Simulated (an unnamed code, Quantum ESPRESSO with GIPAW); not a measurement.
# Solid-state NMR of RbHO by GIPAW, part 2 of 2

The task is to compute the NMR parameters of RbHO site by site.

Quantum ESPRESSO with GIPAW; PBE.

So far. Step 3 (GIPAW: job nmr): In this run the largest span is that of O (site symmetry m), with principal values 122.2, 165.0 and 181.9 ppm. On O the least shielded direction lies 7° off its short bond to H. On H the most shielded direction lies 5° off its short bond to O.

**4. Field gradients**

Level of this step: DFT, PBE, plane-wave PAW, default files, scalar-relativistic, field gradients (unnamed code).

2H, 17O and 87Rb have a quadrupole moment, which couples to the field gradient and broadens the lines. The gradient is a property of the ground-state density and needs no response; it is taken from a second code that counts the whole PAW charge. C_Q = eQV_zz/h, with Q = 0.00285783 barn for 2H, -0.02558 barn for 17O, 0.1335 barn for 87Rb.

This step: DFT, PBE, plane-wave PAW, default files (PAW set soft_2), scalar-relativistic, field gradients (unnamed code), on the same atoms.

File input.yaml:

```yaml
crystal:
  lattice:
    - [4.1723591175, 0.0, 0.0]
    - [0.0, 4.15620205, 0.0]
    - [-1.4556818735, 0.0, 5.7717259413]
  atoms:
    - { symbol: Rb, position: [0.8271681313, 0.75, 0.7118858315] }
    - { symbol: Rb, position: [0.1728318687, 0.25, 0.2881141685] }
    - { symbol: O, position: [0.6724543929, 0.75, 0.2311534725] }
    - { symbol: O, position: [0.3275456071, 0.25, 0.7688465275] }
    - { symbol: H, position: [0.5222385934, 0.75, 0.0778190064] }
    - { symbol: H, position: [0.4777614066, 0.25, 0.9221809936] }
kpoints:
  mp_grid: { grid: [4, 4, 3] }
scf:
  occupations: { method: fixed }
hamiltonian:
  xc: pbe
output:
  forces: false
  stress: false
  efg:
    quadrupole_moments_barn: { Rb: 0.1335, O: -0.02558, H: 0.00285783 }
  write_density: true
  write_potential: true
  elf: true
  volumetric_format: npy
```

On the command line:

```bash
> dft run input.yaml --threads 2 --pin off --max-ram 4096MiB --backend cpu --events-out ev --progress --plain --runs-dir out
```

What it wrote:

```text
[... set-up, SCF cycles and energies left out ...]
--- PAW observables at the nuclei: V_zz in 10²¹ V/m², potentials from the cell's mean, atoms counted from 1 ---
  atom   1  Rb V_zz =    +3.346223   η = 0.2943   by run symmetry: allowed   C_q = +10.8017 MHz
  atom   2  Rb V_zz =    +3.346223   η = 0.2943   by run symmetry: allowed   C_q = +10.8017 MHz
  atom   3  O  V_zz =   +14.224280   η = 0.0070   by run symmetry: allowed   C_q = -8.7980 MHz
  atom   4  O  V_zz =   +14.224280   η = 0.0070   by run symmetry: allowed   C_q = -8.7980 MHz
  atom   5  H  V_zz =    +4.456477   η = 0.0189   by run symmetry: allowed   C_q = +0.3080 MHz
  atom   6  H  V_zz =    +4.456477   η = 0.0189   by run symmetry: allowed   C_q = +0.3080 MHz
--- Band table (eV; the first three rows and the last of 21) ---
  k-point 0: bands = ["-21.6665", "-21.5327", "-13.5031", "-13.2898", "-6.3198", "-5.7884", "-5.7270", "-5.5405", "-5.4650", "-5.4316", "-0.7297", "-0.3970", "3.0358", "3.0588", "3.2416", "3.3307", "6.6936", "8.6837", "10.5008", "10.9455", "10.9683", "11.5214"]
  k-point 1: bands = ["-21.6420", "-21.5563", "-13.5430", "-13.2771", "-6.0524", "-5.7602", "-5.7257", "-5.5926", "-5.4983", "-5.4676", "-1.0123", "-0.4484", "2.9620", "3.0332", "3.1479", "3.3767", "7.6552", "8.9057", "9.5257", "10.0846", "11.4073", "11.7623"]
  k-point 2: bands = ["-21.6357", "-21.5407", "-13.4893", "-13.3402", "-6.2162", "-5.8348", "-5.6632", "-5.6083", "-5.5410", "-5.4832", "-0.6870", "-0.4792", "2.7712", "2.8616", "2.9606", "3.0756", "7.7255", "9.3949", "9.9890", "10.7208", "11.5051", "12.2554"]
  k-point 20: bands = ["-21.5580", "-21.5580", "-13.4044", "-13.4044", "-6.1359", "-6.1359", "-5.8063", "-5.8063", "-5.6657", "-5.6657", "-0.7047", "-0.7047", "2.9845", "2.9845", "3.0921", "3.0921", "9.1596", "9.1596", "10.6478", "10.6478", "11.7856", "11.7856"]

[the lines on potentials at the nuclei are left out]
```

Elapsed: 1.7 s, on 2 threads of Arm Neoverse V2, shared host; peak memory 0.37 GiB.

The same from gipaw.x, job efg, which warns that it leaves out the neighbours' augmentation charge. V_zz in 10²¹ V/m²:

| site | unnamed code | gipaw.x | η_Q, first | η_Q, second |
| --- | --- | --- | --- | --- |
| Rb | 3.346 | 3.221 | 0.29 | 0.28 |
| O | 14.224 | 14.158 | 0.01 | 0.00 |
| H | 4.456 | 5.438 | 0.02 | 0.03 |

Among gradients over 0.05 the ratio is farthest from one on H, by 22 %; the first column is used below.

Among nuclei of half-integer spin the second-order effect is largest for 87Rb on Rb (spin 3/2, C_Q 10.80 MHz): at 9.4 T it moves the centre of gravity of the MAS line by -174 ppm from δ_iso, and by a quarter of that at twice the field, by δ_Q = −(3/40)(C_Q/ν0)²(1 + η²/3)[I(I+1) − 3/4]/[I²(2I−1)²] × 10⁶ ppm with ν0 = 131.4 MHz.

**5. Sites, surroundings and shifts**

Covalently bonded atoms count as neighbours within 1.18 times the sum of their radii. Otherwise a cation's neighbours lie within 1.2 times its shortest bond (1.3 for large cations, each anion's radius taken off where they differ), and an anion's are the cations that count it.

| site | atom no. | atoms in cell | surroundings | bonds (Å) | σ_iso (ppm) | C_Q (MHz) | η_Q |
| --- | --- | --- | --- | --- | --- | --- | --- |
| Rb | 1 | 2 | RbO6 | 2.78 to 3.31 | 3002 | 10.80 | 0.29 |
| O | 3 | 2 | hydroxyl; 7 neighbours | 0.97 to 3.31 | 156.4 | -8.80 | 0.01 |
| H | 5 | 2 | bound to O | 0.973 | 24.55 | 0.308 | 0.02 |

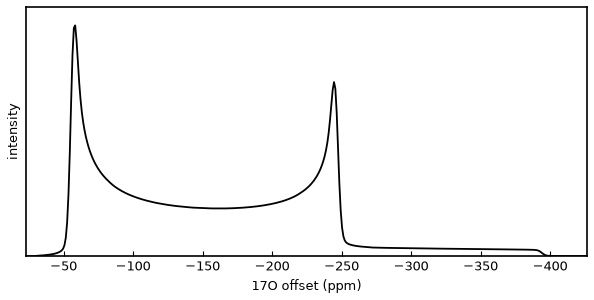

Simulated spectrum: 17O fast MAS, 9.4 T (54.3 MHz), central transition to second order, lines broadened by 4.8 ppm; the axis counts ppm from the isotropic position of O, as −Δσ; rigid lattice, with dipolar and J couplings and satellite transitions left out. Most prominent maxima (ppm: height): -58: 1.00, -245: 0.75.

**6. Other settings and structures**

Each row names what was changed: the structure as given shows what the relaxation did; another mesh tests the sampling of the zone; another functional shows how far the paramagnetic term hangs on the exchange-correlation form.

Changes of σ_iso (ppm) against the run above (PBE, cutoffs 55 and 330 Ry, mesh 4×4×3). A run is marked as doubtful where the f-sum miss passes 0.015 electrons, or that much for each three atoms in larger cells (with Tl, Pb, Hg, Bi or Sn a third of that, or a mesh spacing over 0.26 Å⁻¹), or where the susceptibility is unphysically large.

| run | f-sum miss | Rb | O | H |
| --- | --- | --- | --- | --- |
| structure as given | 0.0096 | +1.4 | +3.4 | +0.10 |
| mesh 2×2×2 (marked) | 0.36 | -137.2 | -103.6 | -1.76 |
| Wu-Cohen | 0.011 | -18.0 | -4.8 | -0.43 |

The largest move is -137.2 ppm, on Rb, from mesh 2×2×2.

**7. What came out**

```yaml
1h_shielding_without_shape_term: 24.55 ppm
2h_size_of_c_q: 0.308 MHz
17o_shielding_without_shape_term: 156.4 ppm
17o_size_of_c_q: 8.80 MHz
87rb_shielding_without_shape_term: 3002 ppm
87rb_size_of_c_q: 10.80 MHz
```

**Reading.** 1H has one site (bound to O), with isotropic shielding 24.55 ppm (shape term left out). A shift needs a reference, δ = σ_ref − σ, fixed on measured compounds; for 1H of this kind at this level too few were at hand, or they scattered too widely about a line, so none is given. A finer mesh and a higher cutoff were not carried through on these files. The largest change with the functional is 18.0 ppm in absolute shielding; part of that drops out once each functional has its own reference line. The scalar-relativistic files are used with non-relativistic response operators, which weighs most on the heavy atoms' own shieldings. Hydrogen's values are less sure: spans of ¹H carry errors of some ppm on PAW files, the bulk susceptibility matters on its narrow scale, and it is treated as a fixed classical nucleus at 0 K. In PBE checks against another PAW code, field gradients made this way came out 2 to 6 % larger on O (three silicas and corundum) and 10 % smaller on Al (corundum alone). This build of gipaw.x prints that it is not audited and that its numbers are no references by themselves. It also reports spline_ps as false although the input sets it; why was not traced. Without spin-orbit coupling, gradients at and beside the heavy atoms are unsure.

[Banner, clock, file and message-heading lines were taken out of the pw.x and gipaw.x logs.]

[Logs are printed without paths, hosts, clocks, repeated set-up lines and the standing remarks that a program may print on its own settings, such as how far it seeks lower states.]

[Hosts, paths, dates, database ids (printed as entryN), source tags and the programs' standing remarks are cut or masked in the printed files.]

[Where no reference line passes its bar on scatter, no shift is given, so a measured shift of this compound may stand uncompared.]

[This study's Quantum ESPRESSO runs used a patched development version (8.0dev).]
